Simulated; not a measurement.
# GaAs+ (doublet): trial inputs and their diagnosis at distance Ga1–As2 = 6.823 Å

2 inputs are run for GaAs+ (doublet) as typed; the log has to tell whether the result can be used and what must change.

The runs use an electronic-structure code, Gaussian basis; the settings change from run to run.

25 further runs of the same task are left out: 2 for a known fault of the program, 20 that didn't finish, 3 set aside as unsound or not needed. Runs told in other sessions of the task aren't counted.

**1. The geometry**

The geometry derives from a PBE0/def2-TZVP stationary point (not a proven minimum). One bond is set to the value named and the two fragments are kept rigid. No spin-orbit coupling is included. The filled d shell of Ga, As may be among the frozen orbitals whatever the setting's name suggests.

2 atoms, charge 1, spin multiplicity 2.

Atoms are counted from 1 here; the program's logs count them from 0.

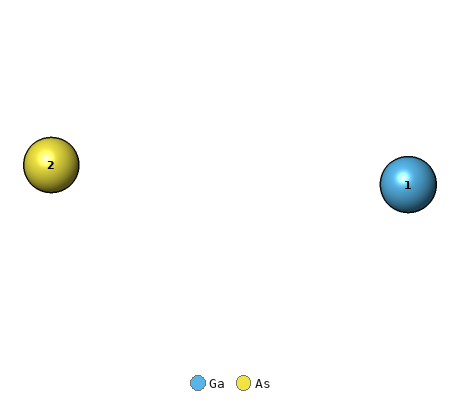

The structure; gallium blue, arsenic yellow; atoms are numbered from 1 in the order of the file.

**2. Attempt 1**

Contents of in.yaml:

```yaml
crystal:
  periodic: [false, false, false]
  atoms:
    - {symbol: Ga, position_ang: [0.000000, 0.000000, 0.000000]}
    - {symbol: As, position_ang: [0.000000, 0.000000, 6.823000]}
basis:
  gaussian: {orbitals: STO-3G}
total_charge: 1
magnetization: {spin_polarized: false, initial_magnetization: 2}
correlation: {active_space: {window: {electrons: 7, orbitals: 6}}}
scf: {lower_state_search: light}
```

On the command line:

```console
> dft run in.yaml --threads 1 --pin off --events-out ev --progress --plain --max-ram 2393MiB
```

The log of the run:

```text
Error: a molecule whose nuclei and cores have a total charge of 64 cannot have a net charge of 1 together with 2 unpaired electrons
```

It took 0.03 s on 1 thread of Arm Neoverse V2, shared host.

Diagnosis: The run was refused. The number of unpaired electrons doesn't fit the electron count. To mend it, make charge and initial_magnetization agree.

**3. Attempt 2**

Contents of in.yaml:

```yaml
crystal:
  periodic: [false, false, false]
  atoms:
    - {symbol: Ga, position_ang: [0.000000, 0.000000, 0.000000]}
    - {symbol: As, position_ang: [0.000000, 0.000000, 6.823000]}
basis:
  gaussian: {orbitals: def2-SVP}
total_charge: 1
magnetization: {spin_polarized: false, initial_magnetization: 1}
correlation: {active_space: {ras: {orbitals: [3, 1, 32], electrons: 8, max_holes: 2, max_particles: 2}, fixed_orbitals: true}}
```

Same command.

The log of the run:

```text
Functional definition: HF
  name "HF"
  cite "Fock, Z. Phys. 61, 126 (1930) doi:10.1007/BF01340294"
  parent pbe
  exchange = exact_x
  correlation = 0
632 factors; integrals over basis functions are off by at most 6.4e-5 eV
mean field evaluation 1: about -113106.6028 eV, gradient 9.5e0 eV
mean field evaluation 2: about -113106.6039 eV, gradient 9.5e0 eV
mean field evaluation 4: about -113106.8207 eV, gradient 5.5e-1 eV
mean field evaluation 8: about -113106.8234 eV, gradient 1.0e-2 eV
mean field evaluation 16: about -113106.7356 eV, gradient 2.7e0 eV
mean field evaluation 32: about -113106.7051 eV, gradient 1.8e-1 eV
mean field evaluation 64: about -113106.8179 eV, gradient 9.5e-1 eV
mean field evaluation 96: about -113106.8002 eV, gradient 3.8e-1 eV
mean field evaluation 128: about -113106.7050 eV, gradient 1.4e-1 eV
mean field evaluation 160: about -113106.7618 eV, gradient 1.9e-1 eV
mean field evaluation 192: about -113106.8234 eV, gradient 2.7e-3 eV
mean field -113106.82335121 eV, -4156.5990915985 hartree, gradient 1.6e-6 eV, S^2 0.750000; 16 other end points of the search recorded, 0 dependent functions left out
reference -113106.82335121 eV, -4156.5990915985 hartree; 32, 31 occupied and 32, 33 virtual orbitals, 632 factors
Error: 8 electrons in 36 orbitals form no window around the highest filled level of the reference
```

Wall time 6 s (1 thread of Arm Neoverse V2, shared host).

Diagnosis: The run stopped with an error. The electron count of the restricted space is wrong. Fix: count the correlated electrons again.

**4. How the runs ended**

| attempt | level | ended | cause | time |
| --- | --- | --- | --- | --- |
| 1 | CASSCF(7,6)/STO-3G | refused | the number of unpaired electrons doesn't fit the electron count | 0.03 s |
| 2 | CISD/def2-SVP | stopped by an error | the electron count of the restricted space is wrong | 6 s |

1 refused, 1 stopped by an error.
